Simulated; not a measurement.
# Dielectric function of GaSe

GaSe in the hexagonal space group P6₃/mmc, a = 3.742 Å and c = 15.919 Å. The run used LDA, for independent particles, on a mesh of 9 × 9 × 2 k-points with the bands interpolated in between, with Gaussian lines of 0.17 eV full width.

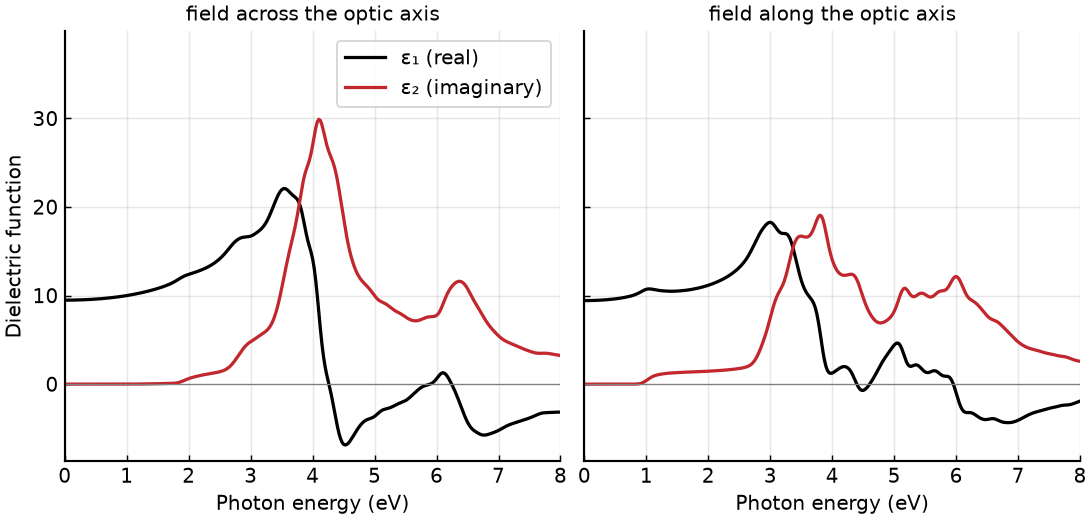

With the ions held still, the dielectric constant at zero frequency is 9.48 with the field across the optic axis; its root, 3.08, is the refractive index between the lattice vibrations and the gap. ε₂ is largest at 4.1 eV, where it reaches 29.9, with a further clear peak at 6.4 eV. ε₁ first turns negative at 4.3 eV. With the field along the optic axis, ε₁ starts from 9.43 (an index of 3.07). ε₂ is largest at 3.8 eV, where it reaches 19.1, with a further clear peak at 6.0 eV. ε₁ first turns negative at 4.4 eV. The smallest vertical gap is 0.98 eV.

The attraction between electron and hole is left out; it would move strength to lower energies. Local fields are left out too. Since LDA tends to underestimate gaps, a measured spectrum probably starts at higher energy, and what the run absorbs below the true gap is an error of the functional.

Unless a measurement is named, the values are calculated.

Cost of the run (SCF, optical response and bands, LDA, GaSe, 8 atoms, k-mesh 7×7×2, cutoff 420 eV, dense mesh 9×9×2): 72 s of wall time on 8 threads of Intel Xeon at 2.70GHz, shared host.
